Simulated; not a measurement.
**Run report: InGaAs2, single-point calculation**

InGaAs2 (P1, 4 atoms in the cell), computed with DFT PBEsol, scalar-relativistic, plane waves, PAW, no spin polarisation.

The structure derives from a Materials Project entry. It belongs to a series of runs on one base structure; here: kmesh displaced: [2, 2, 2] Gamma-centred. Figures and captions count atoms from 1; the log counts them from 0 in places.

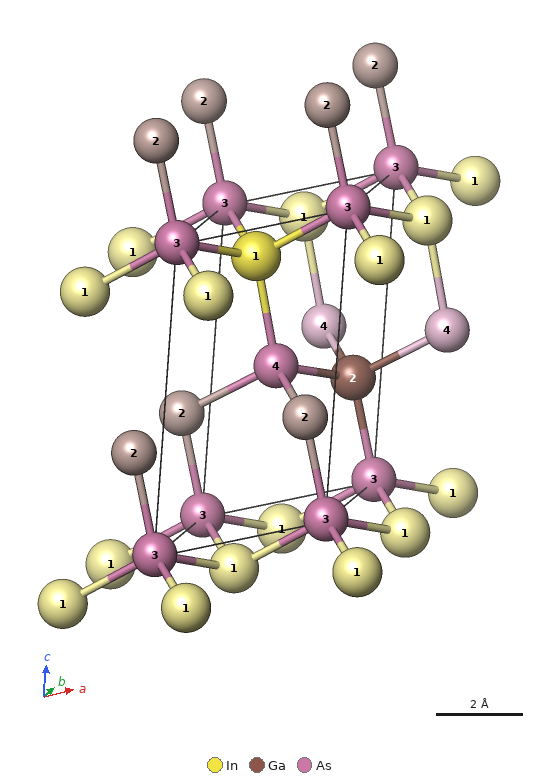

**Figure 1.** The structure as given in the input (ball-and-stick view of the cell of the calculation, set on other vectors, seen slightly off an axis; neighbours outside the cell are drawn fainter; atoms are numbered from 1 in the order of the input). An atom can appear more than once, as a periodic image.

Input
```yaml
crystal:
  lattice:
    - [2.1020605551, 1.2594595701, 6.9905952886]
    - [-2.1645821605, 1.2779519672, 7.0064813419]
    - [-0.015245917, -2.3621381488, 6.9675309856]
  atoms:
    - { symbol: In, position: [0.6243399695, 0.6178221742, 0.6316588255] }
    - { symbol: Ga, position: [0.1314778093, 0.1206926114, 0.1131111573] }
    - { symbol: As, position: [-0.0090504077, 0.0249009686, -0.0049836865] }
    - { symbol: As, position: [0.4937402386, 0.4933568086, 0.5047934556] }
basis:
  ecutwfc: 420
kpoints:
  mp_grid: { grid: [2, 2, 2] }
hamiltonian:
  xc: pbesol
scf:
  occupations: { method: gaussian, width: 0.1 }
output:
  forces: true
  stress: true
  eigenvalues: true
```

Launched with:
```bash
dft run input.yaml --threads 1 --pin off --max-ram 2560MiB --backend cpu --events-out ev --progress --plain --runs-dir out
```

What the program printed
```
basis.fft_grid_basis auto: the FFT boxes are laid along the combinations [[1, 0, -1], [0, 1, -1], [0, 0, 1]] of the cell's own vectors, 4.195, 4.227 and 7.357 Å long. The dense box has 30×30×50 points. Along the cell's own vectors, as sized, it would have 50×50×50, 2.78 times as many. basis.fft_grid_basis: typed keeps the cell's own vectors: state it where this run's energies or levels are differenced outside the engine with another run's, or held beside a run that keeps those vectors.
Engine: dft, x86_64-unknown-linux-gnu
Pseudopotentials: kind: paw
Pseudopotential: In, paw, valence charge 13, recommended cutoff 420 eV (normal), In.paw
Pseudopotential: Ga, paw, valence charge 13, recommended cutoff 420 eV (normal), Ga.paw
Pseudopotential: As, paw, valence charge 15, recommended cutoff 420 eV (normal), As.paw
Functional definition: PBEsol
  exchange = pbesol_x
  correlation = pbesol_c
Crystal: 4 atoms, lattice volume = 108.247 Å³
Basis set: ecut = 420 eV, 2103 PW (Γ), FFT grids on a1−a3, a2−a3, a3, exchange–correlation on 60×60×100 points (8 copies of the dense FFT grid, shifted against one another)
Bands: 34, of which v1, the nominal top of the filled ones, is band 28 counted from 1 (27 counted from 0)
Symmetry: 1 space group operations
Space group: P1 (ITA 1), of the structure as read, at distance tolerance 4.8e-5 Å
k-points: 8
Non-local potential: In, projectors of the file, l = 0: 2, l = 1: 2, l = 2: 2, l = 3: 2
Non-local potential: Ga, projectors of the file, l = 0: 2, l = 1: 2, l = 2: 3, l = 3: 1
Non-local potential: As, projectors of the file, l = 0: 2, l = 1: 2, l = 2: 3, l = 3: 1
PAW form: soft (Blöchl's): semilocal exchange-correlation on the pseudo side does not see the compensation charge
PAW frozen core: In, regenerated for the run's functional, and the local potential with it (the file was generated under x = pbe(κ = 0.804, μ = 0.2195149727645171), c = pbe(β = 0.06672455060314922))
PAW frozen core: Ga, regenerated for the run's functional, and the local potential with it (the file was generated under x = pbe(κ = 0.804, μ = 0.2195149727645171), c = pbe(β = 0.06672455060314922))
PAW frozen core: As, regenerated for the run's functional, and the local potential with it (the file was generated under x = pbe(κ = 0.804, μ = 0.2195149727645171), c = pbe(β = 0.06672455060314922))
PAW one-centre angular grid: In, 590 points (default); XC on 64 Gauss nodes
PAW one-centre angular grid: Ga, 590 points (default); XC on 64 Gauss nodes
PAW one-centre angular grid: As, 590 points (default); XC on 64 Gauss nodes
Initial density: superposition of atomic densities (neutral atoms: chi_scale 0, normalization atom), corrected by the library's trained network
Initial wavefunctions: pseudopotential atomic-orbital guess
Functional: x = pbesol(κ = 0.804, μ = 0.12345679012345678), c = pbesol(β = 0.046)
SCF iter   1: F=—  HF=-18893.331742 eV  |F-HF|=—  |Δ(HF+E_count)|=         —  Δρ=6.61e-3  dr2=7.77e-2  ethr=1.77e-3  ⟨swp⟩=6.2  Hψ=1096  notcnv=0
preconditioner: auto → LDOS  [insulator: Δε(μ)=0.250 eV  Ē_g=13.595 eV  σ=0.100 eV  W_gap=0.92  n_scr=28 (ndim 8)  ℏωp=21.4 eV  f_vac=0.116  D(μ)=0.59/eV (n_scr^D=2)  ε∞_Penn≈3.5  β→1.0]
SCF iter   2: F=—  HF=-18893.320878 eV  |F-HF|=—  |Δ(HF+E_count)|=   1.09e-2  Δρ=3.67e-3  dr2=3.64e-2  ethr=1.39e-4  ⟨swp⟩=2.1  Hψ=517  notcnv=0  defer=12
SCF iter   3: F=—  HF=-18893.310962 eV  |F-HF|=—  |Δ(HF+E_count)|=   9.92e-3  Δρ=9.74e-4  dr2=3.85e-3  ethr=6.50e-5  ⟨swp⟩=2.1  Hψ=401  notcnv=0  defer=4
automatic band count: iteration 3 solves 33 bands in place of 34: the levels show a gap, and the empty bands left out lie too high to hold charge; the band table lists the bands solved (type scf.n_extra_bands for more)
SCF iter   4: F=—  HF=-18893.310198 eV  |F-HF|=—  |Δ(HF+E_count)|=   7.64e-4  Δρ=3.36e-4  dr2=2.91e-4  ethr=6.87e-6  ⟨swp⟩=2.0  Hψ=357  notcnv=0  defer=4
SCF iter   5: F=—  HF=-18893.310129 eV  |F-HF|=—  |Δ(HF+E_count)|=   6.88e-5  Δρ=7.06e-5  dr2=6.68e-6  ethr=5.19e-7  ⟨swp⟩=2.0  Hψ=384  notcnv=0  defer=4
SCF iter   6: F=—  HF=-18893.310132 eV  |F-HF|=—  |Δ(HF+E_count)|=   2.87e-6  Δρ=2.18e-5  dr2=6.39e-7  ethr=1.19e-8  ⟨swp⟩=2.0  Hψ=376  notcnv=0  defer=4
SCF iter   7: F=-18893.310132 eV  HF=-18893.310132 eV  |F-HF|=9.01e-9  |Δ(HF+E_count)|=   2.94e-7  Δρ=6.39e-6  dr2=4.28e-8  ethr=1.79e-10  ⟨swp⟩=8.1  Hψ=1189  notcnv=0
SCF 1 converged in 7 iterations: F = -18893.310132 eV  dr2 = 4.28e-8
  greatest PAW one-centre occupation: 0.999 electrons in one spin orbital (limit 2), on the As atom at site 2 (counted from 0), in its partial waves of l = 2
SCF converged after 7 iterations
Free energy (F): -18893.310132 eV
Harris-Foulkes:  -18893.310132 eV  (|F-HF|=9.01e-9)
Internal energy: -18893.304334 eV  (E = F + TS)
E sigma→0 (E₀):  -18893.307233 eV
Entropy (-TS):   -0.005798 eV (-1.449 meV/atom)
Fermi energy:    7.166339 eV
--- Per-component energies (eV) ---
  E_band       = -666.573249
  E_kinetic    = 567.535932
  E_local      = -7456.030024  (includes V_loc(G=0)·N_el)
  E_nonlocal   = -541.669691
  E_hartree    = 3666.778741
  E_xc         = -437.909190
  E_vxc        = -314.645350  (∫ρ·V_xc dr)
  E_paw        = -9621.531666  (= ΣΔE_a)
  E_vpaw       = -255.323762  (= ΣTr[D̂ρ^β])
  E_aug_tail   = -0.000072  (compensation charges beyond the density's cutoff)
  E_ewald      = -5073.510101
  E_core_change = 3.031738  (= ΣΔE_core)
  E_smearing   = -0.005798  (= −TS)
  E_closure    = -0.000000  (closes the sum)
  Σ components = -18893.310132   (vs F -18893.310132, Δ=0.00e0)
--- Forces (eV/Å), atoms counted from 1 ---
  atom   1  In    -0.57143849     0.39188731    -0.63996591
  atom   2  Ga     0.05400861    -0.28984918     0.17983491
  atom   3  As     0.59408835    -0.40294993     0.72696720
  atom   4  As    -0.07667658     0.30094149    -0.26686925
  max |Σ_I F_I| component: 3.31e-5 eV/Å
--- Stress (GPa, compression-positive) ---
        3.569985      -1.229106       0.812917
       -1.229106       3.135448      -0.376812
        0.812917      -0.376812      -3.442801
  P = ⅓ Tr σ = 1.0875 GPa (10.875 kbar)
--- Band table (eV; the first three rows and the last of 8) ---
  k-point 0: bands = ["-27.8505", "-27.8368", "-27.8201", "-27.7851", "-27.7818", "-27.6616", "-27.6526", "-27.6313", "-27.6079", "-27.6052", "-7.6396", "-7.5741", "-7.5607", "-7.5387", "-7.5351", "-7.4992", "-7.4510", "-7.4275", "-7.3438", "-7.3375", "-4.7589", "-3.3060", "1.0243", "5.9992", "6.2517", "6.5117", "6.9122", "7.0719", "7.2607", "7.8857", "10.6190", "10.6810", "10.7896"]
  k-point 1: bands = ["-27.8502", "-27.8368", "-27.8202", "-27.7852", "-27.7811", "-27.6611", "-27.6527", "-27.6314", "-27.6079", "-27.6045", "-7.6494", "-7.6114", "-7.5632", "-7.5452", "-7.5341", "-7.5203", "-7.4138", "-7.4133", "-7.3661", "-7.3210", "-3.2116", "-2.8913", "1.1946", "1.6588", "4.1417", "4.3715", "5.1914", "5.4575", "8.9628", "9.1879", "10.9019", "11.1827", "12.4177"]
  k-point 2: bands = ["-27.8504", "-27.8368", "-27.8203", "-27.7849", "-27.7815", "-27.6614", "-27.6526", "-27.6315", "-27.6075", "-27.6049", "-7.6559", "-7.6024", "-7.5662", "-7.5474", "-7.5351", "-7.5212", "-7.4231", "-7.3893", "-7.3572", "-7.3285", "-3.2254", "-2.9411", "1.1908", "1.4403", "4.0808", "4.3691", "5.4049", "5.5926", "9.0906", "9.5664", "11.0007", "11.2293", "12.4773"]
  k-point 7: bands = ["-27.8505", "-27.8368", "-27.8201", "-27.7851", "-27.7818", "-27.6616", "-27.6526", "-27.6313", "-27.6079", "-27.6052", "-7.6332", "-7.5729", "-7.5589", "-7.5379", "-7.5347", "-7.5093", "-7.4520", "-7.4287", "-7.3443", "-7.3379", "-4.3447", "-3.9883", "2.8776", "3.2755", "6.3123", "6.4701", "6.6463", "6.8253", "7.8595", "8.4197", "11.1263", "11.3829", "11.6331"]
```

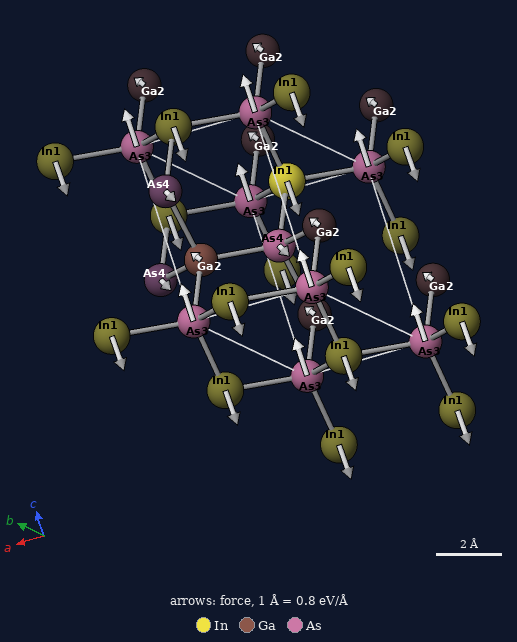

**Figure 2.** Forces on the atoms as white arrows (ball-and-stick view of the cell of the calculation, set on other vectors, seen at an oblique angle; neighbours outside the cell are drawn fainter; atoms are numbered from 1 in the order of the input). The largest act on As3 (1.02 eV/Å); In1 (0.94 eV/Å); As4 (0.41 eV/Å); Ga2 (0.35 eV/Å). 

Results in brief

```json
{"quantity": "outcome", "value": "converged"}
{"quantity": "space group (tolerance 0.01 Å)", "value": "P1 (1)"}
{"quantity": "electrons treated", "value": "56"}
{"quantity": "free energy", "value": "−18893.3101 eV"}
{"quantity": "Fermi energy", "value": "7.166 eV"}
{"quantity": "gap on the k-point mesh", "value": "0.19 eV"}
{"quantity": "pressure", "value": "1.09 GPa"}
{"quantity": "largest force (length of the vector)", "value": "1.022 eV/Å"}
{"quantity": "hardware", "value": "1 thread of Oxide Virtual Turin-like (Zen 5), 32 GiB of memory available, shared host"}
{"quantity": "wall time", "value": "2.5 s"}
{"quantity": "peak memory", "value": "0.42 GiB"}
```

Remarks

So coarse a mesh can miss the band edges, so the true gap of this method can be much smaller, or zero. The k-point mesh is coarse for a cell of this size, so the results may not be converged.
